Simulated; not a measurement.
# Counting the atoms in a cell of AlPt

AlPt (space group Pm3̄m, No. 221), with a = 3.061 Å. Cell and atoms were relaxed with PBEsol.

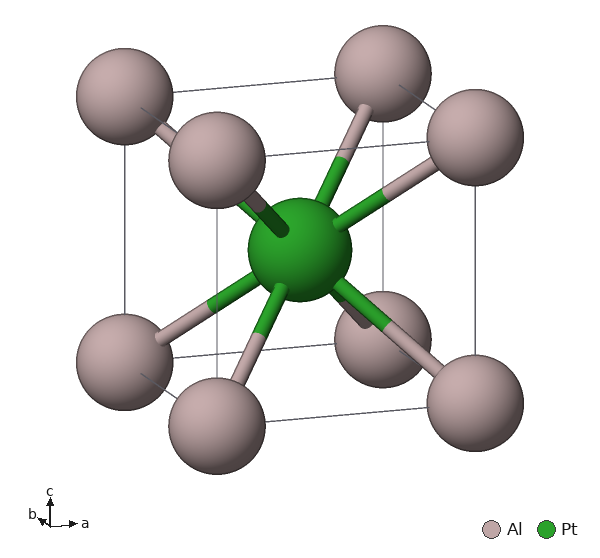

An atom on a face belongs half to this cell, one on an edge a quarter and one at a corner an eighth, since the neighbouring cells share it. That gives:

| element | place | drawn | share of each | atoms |
| --- | --- | --- | --- | --- |
| Al | at a corner | 8 | 1/8 | 1 |
| Pt | inside | 1 | 1 | 1 |

So the cell holds 1 Al and 1 Pt, which is one formula unit of AlPt.

Its volume is 28.67 Å³ and the atoms in it weigh 222.07 u, so the density is 222.07 × 1.6605 / 28.67 = 12.86 g/cm³.

Cost of the run (cell relaxation, PBEsol, AlPt, 2 atoms, k-mesh 12×12×12, cutoff 420 eV): 4.6 s of wall time on 4 threads of Intel Xeon Platinum 8488C (Sapphire Rapids), shared host.
